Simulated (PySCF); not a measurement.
# (CH3)3CCF2CH3: NMR shifts and electronic excitations in gas and solvents

Aim: compute the NMR shifts and electronic excitations of (CH3)3CCF2CH3 (`CC(C)(C)C(C)(F)F`), and see what a dielectric continuum does where one was used.

Programs: PySCF 2.14.0, with density-fitted response routines of our own. Each step states its level of theory. These are calculated values for one molecule, in the gas phase or a continuum, unless marked as measured. Atoms are numbered from 0 throughout.

**Measured values to compare with.**

From G. Saielli, R. Bini, A. Bagno, Computational 19F NMR. 2. Organic compounds, RSC Adv. 2014, ESI (exp. from Berger-Braun-Kalinowski 1994 and Everett 1995): 19F shift of F6, F7 against CFCl3 (phase not stated) -102.2 ppm.

How close the calculation comes is told below.

## Step 1: The molecule as given

20 atoms, charge 0, multiplicity 1; geometry from: GFN2-xTB.

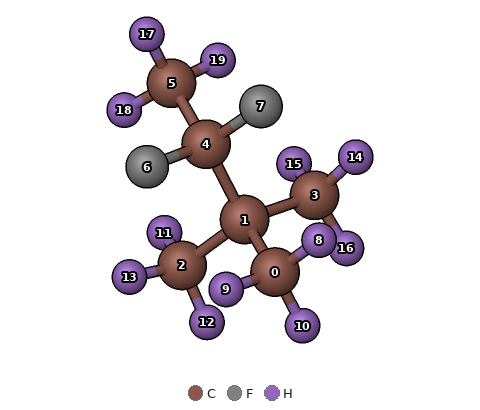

As it starts; carbon brown, fluorine grey, hydrogen purple, atoms numbered.

## Step 2: Relaxing the molecule at PBE0-D3(BJ)/def2-SVP

What the job is given:

```
{"job": {"xc": "PBE0", "basis": "def2-SVP", "d3": "d3bj", "grid": 1, "kind": "geom"}, "charge": 0, "multiplicity": 1}
C     -1.634320    -0.685583     0.688649
C     -0.447068    -0.068550    -0.060267
C     -0.722165     1.414674    -0.318718
C     -0.236281    -0.810309    -1.382278
C      0.810476    -0.218025     0.826501
C      2.115708     0.331357     0.276041
F      0.576593     0.368924     2.043801
F      0.995051    -1.543305     1.127954
H     -1.452014    -1.738408     0.890070
H     -1.793856    -0.175202     1.635350
H     -2.537065    -0.597274     0.089918
H      0.043216     1.855918    -0.952475
H     -1.680038     1.522101    -0.821195
H     -0.763075     1.964291     0.618784
H      0.066879    -1.838423    -1.198513
H      0.520325    -0.324141    -1.993209
H     -1.167426    -0.821693    -1.943091
H      2.897971     0.152405     1.010878
H      2.028542     1.399197     0.105626
H      2.373397    -0.177277    -0.646863
```

Launch:

```
$ OMP_NUM_THREADS=1 python probes_run.py task.json out
```

One launch serves the whole session: the jobs run in the order shown.

Standard output:

```text
step   0  E = -434.78769360  max force = 0.012794
step   1  E = -434.78938248  max force = 0.001925
step   2  E = -434.78941460  max force = 0.000591
step   3  E = -434.78941949  max force = 0.000137
optimisation converged
```

It took 53 s on 1 thread of Intel Xeon Platinum 8488C, shared host; peak memory 0.78 GiB.

Step by step:

| step | energy from step 0 (eV) | largest force component (eV/Å) |
| --- | --- | --- |
| 0 | 0.0000 | 0.6579 |
| 1 | -0.0460 | 0.0990 |
| 2 | -0.0468 | 0.0304 |
| 3 | -0.0470 | 0.0070 |

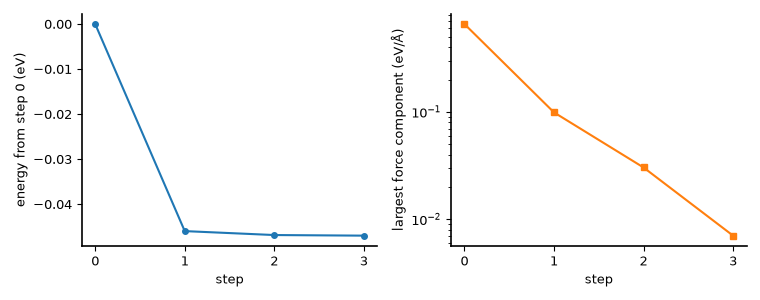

Energy and largest force along the relaxation.

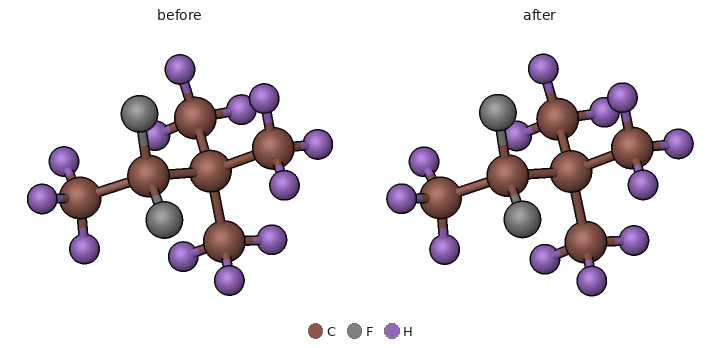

The geometry before (left) and after (right).

Distances of close pairs at the start and the end, largest changes first:

| bond | before (Å) | after (Å) | change (Å) |
| --- | --- | --- | --- |
| C2–H12 | 1.087 | 1.100 | +0.013 |
| C0–H10 | 1.087 | 1.100 | +0.013 |
| C3–H15 | 1.087 | 1.101 | +0.013 |
| C3–H16 | 1.087 | 1.100 | +0.013 |
| C2–H11 | 1.087 | 1.101 | +0.013 |
| C2–H13 | 1.088 | 1.100 | +0.012 |
| C3–H14 | 1.088 | 1.100 | +0.012 |
| C5–H19 | 1.085 | 1.097 | +0.012 |

The next job starts from the end point, and lists it.

| at the end point | value |
| --- | --- |
| point group (found at 0.08 Å tolerance) | Cs |
| rotational constants (GHz, main isotopes) | 2.457, 1.763, 1.755 |
| dipole moment (D) | 2.04 |

## Step 3: Nuclear shieldings: PBE0/pcSseg-1 in acetone

What the job is given:

```
{"job": {"kind": "nmr", "xc": "PBE0", "basis": "pcSseg-1", "solvent": "acetone", "pop": true}, "charge": 0, "multiplicity": 1}
C     -1.825712    -0.800056     0.874068
C     -0.670744    -0.163508     0.094703
C     -0.964038     1.319560    -0.135974
C     -0.494920    -0.885520    -1.241987
C      0.610708    -0.315451     0.937236
C      1.893299     0.243134     0.372932
F      0.399623     0.265305     2.156480
F      0.807902    -1.644405     1.189176
H     -1.630580    -1.863496     1.070342
H     -1.975367    -0.296337     1.839147
H     -2.757708    -0.720933     0.294694
H     -0.199680     1.799966    -0.765404
H     -1.930555     1.432744    -0.649767
H     -1.020514     1.864163     0.817763
H     -0.213637    -1.937511    -1.088432
H      0.272306    -0.409794    -1.871563
H     -1.440629    -0.865025    -1.804153
H      2.692811     0.061566     1.103690
H      1.809765     1.323368     0.201752
H      2.155559    -0.255063    -0.568515
```

With the program's defaults for keys left out, this is: GIAO PBE0/pcSseg-1 NMR shielding, non-relativistic, IEF-PCM acetone.

Standard output:

```text
coarse grid: 16128 points
cycle   1  E = -434.8853093432  dE =  7.093e-01  |g| = 7.513e-01  |ddm| = 3.642e+00
cycle   2  E = -434.8262389496  dE =  5.907e-02  |g| = 9.942e-01  |ddm| = 1.003e+00
cycle   3  E = -434.9901874173  dE = -1.639e-01  |g| = 7.791e-02  |ddm| = 5.842e-01
cycle   4  E = -434.9912708780  dE = -1.083e-03  |g| = 3.274e-02  |ddm| = 7.839e-02
cycle   5  E = -434.9914990755  dE = -2.282e-04  |g| = 4.835e-03  |ddm| = 2.894e-02
cycle   6  E = -434.9915036482  dE = -4.573e-06  |g| = 1.814e-03  |ddm| = 5.462e-03
final grid: 154920 points
cycle   7  E = -435.0554269772  dE = -7.508e-05  |g| = 9.984e-03  |ddm| = 4.718e-02
cycle   8  E = -435.0554141253  dE =  1.285e-05  |g| = 1.286e-02  |ddm| = 1.993e-02
cycle   9  E = -435.0554512952  dE = -3.717e-05  |g| = 1.177e-03  |ddm| = 1.060e-02
cycle  10  E = -435.0554515032  dE = -2.080e-07  |g| = 3.250e-04  |ddm| = 9.572e-04
cycle  11  E = -435.0554515204  dE = -1.725e-08  |g| = 5.895e-05  |ddm| = 2.288e-04
cycle  12  E = -435.0554515211  dE = -6.762e-10  |g| = 2.395e-05  |ddm| = 6.276e-05
converged SCF energy = -435.0554515211

GIAO shielding tensors (ppm)
atom      isotropic    diamagn.    paramagn.     s11        s22        s33       span
  0 C      161.721     246.798     -85.077    147.333    151.099    186.732     39.399
  1 C      145.752     247.228    -101.476    137.222    141.580    158.453     21.231
  2 C      158.930     248.290     -89.361    142.267    148.580    185.943     43.676
  3 C      158.912     248.385     -89.473    142.312    148.480    185.945     43.633
  4 C       54.864     245.767    -190.903     39.623     57.194     67.775     28.152
  5 C      164.840     249.515     -84.675    150.937    156.271    187.313     36.375
  6 F      306.968     477.274    -170.306    213.954    343.658    363.292    149.338
  7 F      306.956     477.391    -170.435    212.245    343.725    364.898    152.653
  8 H       29.992      30.400      -0.408     25.420     28.497     36.058     10.638
  9 H       30.012      30.401      -0.389     25.482     28.446     36.108     10.626
 10 H       30.624      30.295       0.329     26.685     28.350     36.837     10.152
 11 H       30.194      31.442      -1.248     25.919     28.622     36.042     10.122
 12 H       30.388      31.004      -0.616     26.458     28.082     36.623     10.165
 13 H       30.097      31.251      -1.154     25.901     28.399     35.990     10.089
 14 H       30.089      31.311      -1.222     25.885     28.417     35.964     10.078
 15 H       30.200      31.494      -1.294     25.922     28.633     36.043     10.121
 16 H       30.397      31.073      -0.676     26.468     28.083     36.640     10.172
 17 H       29.658      28.098       1.560     25.718     27.202     36.054     10.337
 18 H       29.591      30.323      -0.732     24.673     29.127     34.974     10.300
 19 H       29.611      30.321      -0.710     24.744     29.049     35.040     10.296
```

It took 33 s on 1 thread of Intel Xeon Platinum 8488C, shared host; peak memory 1.1 GiB.

The references, computed at this level on geometries of the same kind, shield at (ppm): 1H TMS 31.24, 13C TMS 185.4, 19F CFCl3 180.4. Their shielding less the atom's gives the shift. The references are single molecules in the same continuum, so shifts against H2O, NH3, PH3, H3PO4 or CFCl3 are not on the usual liquid scales and can be off by tens of ppm. Atoms listed in one row are averaged.

| atoms | environment | σ (ppm) | δ (ppm) | measured |
| --- | --- | --- | --- | --- |
| C4 | fully substituted sp3 carbon bonded to 2 F | 54.9 | 130.6 | – |
| C1 | quaternary sp3 carbon | 145.8 | 39.7 | – |
| C0, C2, C3 | methyl carbon | 159.9 | 25.6 | – |
| C5 | methyl carbon | 164.8 | 20.6 | – |
| H17, H18, H19 | hydrogen on a methyl carbon | 29.62 | 1.62 | – |
| H8, H9, H10, H11, H12 and 4 more | hydrogen on a methyl carbon | 30.22 | 1.02 | – |
| F6, F7 | fluorine of a CF2 group | 307.0 | -126.6 | -102.2 |

Measured values: G. Saielli, R. Bini, A. Bagno, Computational 19F NMR. 2. Organic compounds, RSC Adv. 2014, ESI (exp. from Berger-Braun-Kalinowski 1994 and Everett 1995), against CFCl3.

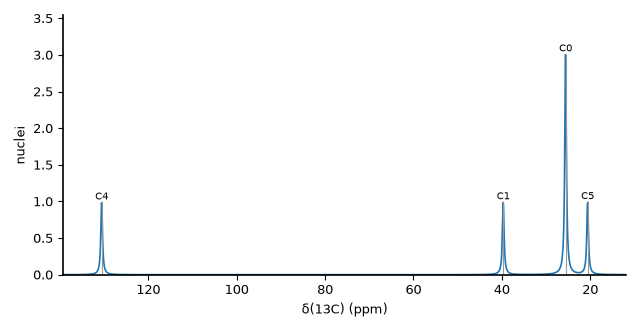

13C lines at the computed shifts, without couplings. Lines are broadened to a width of 0.44 ppm (Lorentzian).

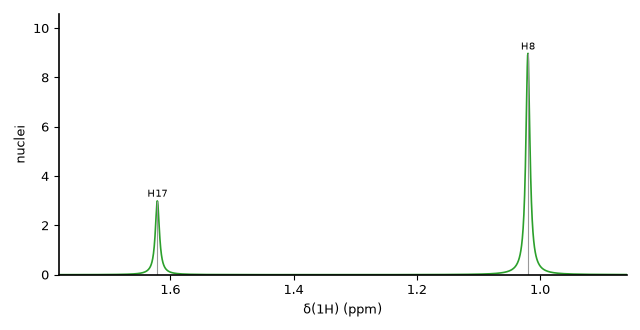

1H lines at the computed shifts, without couplings. Lines are broadened to a width of 0.01 ppm (Lorentzian).

The run also stored atomic charges by several schemes (e):

| atoms | Mulliken | IAO | Hirshfeld | ESP fit |
| --- | --- | --- | --- | --- |
| C0, C2, C3 | -0.18 | -0.42 | -0.12 | -0.59 |
| C1 | -0.63 | 0.02 | 0.01 | 0.58 |
| C4 | 0.49 | 0.56 | 0.19 | 0.55 |
| C5 | -0.23 | -0.45 | -0.13 | -0.61 |
| F6, F7 | -0.32 | -0.32 | -0.10 | -0.29 |

Hirshfeld charges:

C0 -0.13; C1 0.01; C2 -0.12; C3 -0.12; C4 0.19; C5 -0.13; F6 -0.10; F7 -0.10; H8 0.03; H9 0.03; H10 0.04; H11 0.04; H12 0.05; H13 0.03; H14 0.03; H15 0.04; H16 0.05; H17 0.05; H18 0.06; H19 0.06

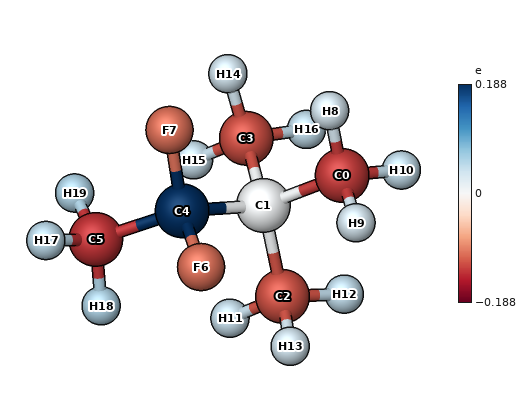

Hirshfeld charges, as colours on the atoms.

Mayer bond orders: C0–C1 1.01, C1–C2 1.01, C1–C3 1.01, C1–C4 0.91, C4–C5 1.05, C4–F6 0.90, C4–F7 0.90.

## Step 4: NMR shieldings: PBE0/pcSseg-1 in chloroform

The job, as its differences from that of step 3:

```diff
@@ -1,2 +1,2 @@
-{"job": {"kind": "nmr", "xc": "PBE0", "basis": "pcSseg-1", "solvent": "acetone", "pop": true}, "charge": 0, "multiplicity": 1}
+{"job": {"kind": "nmr", "xc": "PBE0", "basis": "pcSseg-1", "solvent": "chloroform", "pop": false}, "charge": 0, "multiplicity": 1}
 C     -1.825712    -0.800056     0.874068
```

Level: GIAO PBE0/pcSseg-1 NMR shielding, non-relativistic, IEF-PCM chloroform.

Standard output:

```text
coarse grid: 16128 points
cycle   1  E = -434.8834626773  dE =  7.111e-01  |g| = 7.526e-01  |ddm| = 3.643e+00
cycle   2  E = -434.8231984056  dE =  6.026e-02  |g| = 1.000e+00  |ddm| = 1.016e+00
cycle   3  E = -434.9889481495  dE = -1.657e-01  |g| = 7.922e-02  |ddm| = 5.920e-01
cycle   4  E = -434.9900734811  dE = -1.125e-03  |g| = 3.299e-02  |ddm| = 8.002e-02
cycle   5  E = -434.9903057159  dE = -2.322e-04  |g| = 5.050e-03  |ddm| = 2.978e-02
cycle   6  E = -434.9903107629  dE = -5.047e-06  |g| = 1.874e-03  |ddm| = 5.912e-03
final grid: 154920 points
cycle   7  E = -435.0542460096  dE = -7.496e-05  |g| = 1.004e-02  |ddm| = 4.727e-02
cycle   8  E = -435.0542324997  dE =  1.351e-05  |g| = 1.301e-02  |ddm| = 2.012e-02
cycle   9  E = -435.0542705601  dE = -3.806e-05  |g| = 1.192e-03  |ddm| = 1.083e-02
cycle  10  E = -435.0542707745  dE = -2.144e-07  |g| = 3.302e-04  |ddm| = 9.826e-04
cycle  11  E = -435.0542707923  dE = -1.784e-08  |g| = 6.004e-05  |ddm| = 2.320e-04
cycle  12  E = -435.0542707930  dE = -6.954e-10  |g| = 2.459e-05  |ddm| = 6.515e-05
converged SCF energy = -435.0542707930

GIAO shielding tensors (ppm)
atom      isotropic    diamagn.    paramagn.     s11        s22        s33       span
  0 C      161.524     246.632     -85.108    146.949    151.123    186.500     39.551
  1 C      145.820     247.292    -101.471    137.428    141.585    158.447     21.019
  2 C      158.694     248.249     -89.555    141.949    148.408    185.726     43.776
  3 C      158.680     248.343     -89.663    141.993    148.314    185.733     43.740
  4 C       55.284     245.535    -190.251     40.428     57.028     68.396     27.968
  5 C      164.774     249.568     -84.794    150.968    156.283    187.071     36.103
  6 F      305.984     477.104    -171.120    213.031    342.976    361.945    148.914
  7 F      305.979     477.221    -171.242    211.317    343.070    363.551    152.234
  8 H       29.948      30.325      -0.377     25.365     28.459     36.021     10.656
  9 H       29.969      30.326      -0.357     25.427     28.409     36.071     10.644
 10 H       30.690      30.327       0.363     26.761     28.422     36.886     10.125
 11 H       30.262      31.503      -1.241     26.003     28.704     36.079     10.077
 12 H       30.424      31.039      -0.615     26.510     28.128     36.634     10.124
 13 H       30.058      31.210      -1.152     25.875     28.357     35.944     10.069
 14 H       30.050      31.269      -1.220     25.858     28.374     35.917     10.059
 15 H       30.266      31.552      -1.287     26.004     28.713     36.080     10.076
 16 H       30.434      31.108      -0.674     26.520     28.129     36.651     10.131
 17 H       29.646      28.119       1.527     25.711     27.199     36.029     10.319
 18 H       29.663      30.409      -0.746     24.767     29.212     35.010     10.243
 19 H       29.681      30.404      -0.723     24.836     29.131     35.075     10.239
```

Run time: 31 s. Hardware: 1 thread of Intel Xeon Platinum 8488C, shared host; peak memory 1 GiB.

This run: δ C4 129.9, C1 39.3, C0 25.5, C5 20.4, H17 1.58, H8 1.01 ppm (means over like atoms).

## Step 5: Nuclear shieldings: WP04/pcSseg-1 in chloroform

The job, as its differences from that of step 4:

```diff
@@ -1,2 +1,2 @@
-{"job": {"kind": "nmr", "xc": "PBE0", "basis": "pcSseg-1", "solvent": "chloroform", "pop": false}, "charge": 0, "multiplicity": 1}
+{"job": {"kind": "nmr", "xc": "WP04", "basis": "pcSseg-1", "solvent": "chloroform", "pop": false}, "charge": 0, "multiplicity": 1}
 C     -1.825712    -0.800056     0.874068
```

Level: GIAO WP04/pcSseg-1 NMR shielding, non-relativistic, IEF-PCM chloroform.

Standard output:

```text
coarse grid: 16128 points
cycle   1  E = -444.7831617430  dE =  5.895e-01  |g| = 1.197e+00  |ddm| = 3.743e+00
cycle   2  E = -444.5360233605  dE =  2.471e-01  |g| = 1.728e+00  |ddm| = 1.711e+00
cycle   3  E = -445.0261990593  dE = -4.902e-01  |g| = 1.690e-01  |ddm| = 1.072e+00
cycle   4  E = -445.0317915866  dE = -5.593e-03  |g| = 5.247e-02  |ddm| = 1.531e-01
cycle   5  E = -445.0324029747  dE = -6.114e-04  |g| = 1.078e-02  |ddm| = 4.797e-02
cycle   6  E = -445.0324273957  dE = -2.442e-05  |g| = 3.642e-03  |ddm| = 1.145e-02
cycle   7  E = -445.0324300435  dE = -2.648e-06  |g| = 4.558e-04  |ddm| = 2.676e-03
final grid: 154920 points
cycle   8  E = -445.1232236664  dE = -1.076e-04  |g| = 1.126e-02  |ddm| = 5.608e-02
cycle   9  E = -445.1231974802  dE =  2.619e-05  |g| = 1.621e-02  |ddm| = 1.965e-02
cycle  10  E = -445.1232521805  dE = -5.470e-05  |g| = 1.568e-03  |ddm| = 1.150e-02
cycle  11  E = -445.1232525683  dE = -3.878e-07  |g| = 3.724e-04  |ddm| = 1.141e-03
cycle  12  E = -445.1232525933  dE = -2.503e-08  |g| = 6.525e-05  |ddm| = 2.576e-04
cycle  13  E = -445.1232525941  dE = -8.141e-10  |g| = 2.828e-05  |ddm| = 7.498e-05
converged SCF energy = -445.1232525941

GIAO shielding tensors (ppm)
atom      isotropic    diamagn.    paramagn.     s11        s22        s33       span
  0 C      148.777     247.816     -99.039    134.773    139.120    172.436     37.663
  1 C      128.716     249.588    -120.872    120.031    124.469    141.647     21.617
  2 C      146.525     249.952    -103.427    130.933    136.723    171.918     40.985
  3 C      146.517     250.075    -103.559    130.977    136.651    171.923     40.947
  4 C       36.934     248.603    -211.669     20.683     40.927     49.193     28.510
  5 C      150.931     250.579     -99.648    137.555    142.415    172.822     35.267
  6 F      304.760     480.758    -175.998    206.615    351.758    355.906    149.291
  7 F      304.768     480.898    -176.130    205.170    351.701    357.434    152.265
  8 H       30.216      30.805      -0.589     26.056     28.902     35.690      9.634
  9 H       30.235      30.762      -0.527     26.115     28.854     35.736      9.621
 10 H       30.920      30.468       0.452     27.296     28.793     36.670      9.374
 11 H       30.539      33.013      -2.475     26.665     29.110     35.841      9.176
 12 H       30.684      31.438      -0.754     27.052     28.541     36.458      9.406
 13 H       30.325      32.042      -1.717     26.500     28.806     35.670      9.170
 14 H       30.317      32.154      -1.837     26.483     28.822     35.646      9.163
 15 H       30.542      33.083      -2.541     26.667     29.117     35.843      9.175
 16 H       30.692      31.525      -0.834     27.061     28.540     36.473      9.412
 17 H       29.880      28.147       1.733     26.240     27.687     35.711      9.471
 18 H       29.915      31.622      -1.707     25.507     29.489     34.750      9.243
 19 H       29.930      31.630      -1.700     25.571     29.413     34.806      9.235
```

Wall time 30 s (1 thread of Intel Xeon Platinum 8488C, shared host); peak memory 1.1 GiB.

This run: δ C4 136.2, C1 44.4, C0 25.8, C5 22.2, H17 1.64, H8 1.05 ppm (means over like atoms).

## Step 6: Shielding tensors: wB97X-D/pcSseg-1 in chloroform

The job, as its differences from that of step 5:

```diff
@@ -1,2 +1,2 @@
-{"job": {"kind": "nmr", "xc": "WP04", "basis": "pcSseg-1", "solvent": "chloroform", "pop": false}, "charge": 0, "multiplicity": 1}
+{"job": {"kind": "nmr", "xc": "wB97X-D", "basis": "pcSseg-1", "solvent": "chloroform", "pop": false}, "charge": 0, "multiplicity": 1}
 C     -1.825712    -0.800056     0.874068
```

With the program's defaults for keys left out, this is: GIAO wB97X-D/pcSseg-1 NMR shielding, non-relativistic, IEF-PCM chloroform.

Standard output:

```text
coarse grid: 16128 points
cycle   1  E = -435.2300425314  dE =  9.864e-01  |g| = 7.612e-01  |ddm| = 3.598e+00
cycle   2  E = -435.2293836939  dE =  6.588e-04  |g| = 8.488e-01  |ddm| = 8.627e-01
cycle   3  E = -435.3346703505  dE = -1.053e-01  |g| = 5.353e-02  |ddm| = 4.499e-01
cycle   4  E = -435.3351703271  dE = -5.000e-04  |g| = 2.546e-02  |ddm| = 5.242e-02
cycle   5  E = -435.3353141736  dE = -1.438e-04  |g| = 3.540e-03  |ddm| = 2.340e-02
cycle   6  E = -435.3353173804  dE = -3.207e-06  |g| = 8.380e-04  |ddm| = 4.285e-03
final grid: 154920 points
cycle   7  E = -435.4023025047  dE = -2.592e-04  |g| = 8.371e-03  |ddm| = 5.511e-02
cycle   8  E = -435.4023049244  dE = -2.420e-06  |g| = 8.523e-03  |ddm| = 1.313e-02
cycle   9  E = -435.4023152606  dE = -1.034e-05  |g| = 6.987e-04  |ddm| = 4.834e-03
cycle  10  E = -435.4023153545  dE = -9.387e-08  |g| = 3.944e-04  |ddm| = 1.147e-03
cycle  11  E = -435.4023153888  dE = -3.434e-08  |g| = 3.834e-05  |ddm| = 3.483e-04
cycle  12  E = -435.4023153894  dE = -5.924e-10  |g| = 1.163e-05  |ddm| = 9.601e-05
converged SCF energy = -435.4023153894

GIAO shielding tensors (ppm)
atom      isotropic    diamagn.    paramagn.     s11        s22        s33       span
  0 C      161.290     246.698     -85.408    146.875    150.946    186.050     39.175
  1 C      145.814     247.039    -101.225    137.063    141.307    159.072     22.009
  2 C      158.633     248.317     -89.684    142.130    148.454    185.313     43.183
  3 C      158.621     248.419     -89.798    142.186    148.361    185.316     43.130
  4 C       55.141     246.045    -190.905     39.452     57.563     68.407     28.954
  5 C      163.908     249.488     -85.579    149.964    155.444    186.316     36.352
  6 F      309.339     477.627    -168.288    216.031    346.327    365.658    149.628
  7 F      309.316     477.746    -168.430    214.363    346.352    367.234    152.871
  8 H       30.055      30.448      -0.393     25.502     28.575     36.088     10.586
  9 H       30.077      30.447      -0.370     25.565     28.526     36.139     10.573
 10 H       30.778      30.434       0.344     26.829     28.525     36.980     10.150
 11 H       30.379      31.741      -1.362     26.146     28.825     36.167     10.021
 12 H       30.521      31.174      -0.654     26.599     28.228     36.735     10.137
 13 H       30.174      31.367      -1.193     25.999     28.487     36.037     10.038
 14 H       30.166      31.432      -1.267     25.982     28.504     36.012     10.030
 15 H       30.383      31.793      -1.410     26.148     28.834     36.168     10.020
 16 H       30.530      31.247      -0.717     26.609     28.230     36.752     10.143
 17 H       29.704      28.176       1.528     25.745     27.283     36.084     10.340
 18 H       29.776      30.600      -0.824     24.942     29.303     35.082     10.140
 19 H       29.793      30.595      -0.803     25.010     29.222     35.146     10.136
```

It took 39 s on 1 thread of Intel Xeon Platinum 8488C, shared host; peak memory 1.1 GiB.

This run: δ C4 130.1, C1 39.5, C0 25.8, C5 21.4, H17 1.60, H8 1.02 ppm (means over like atoms).

(Part 1 of 2 ends here.)
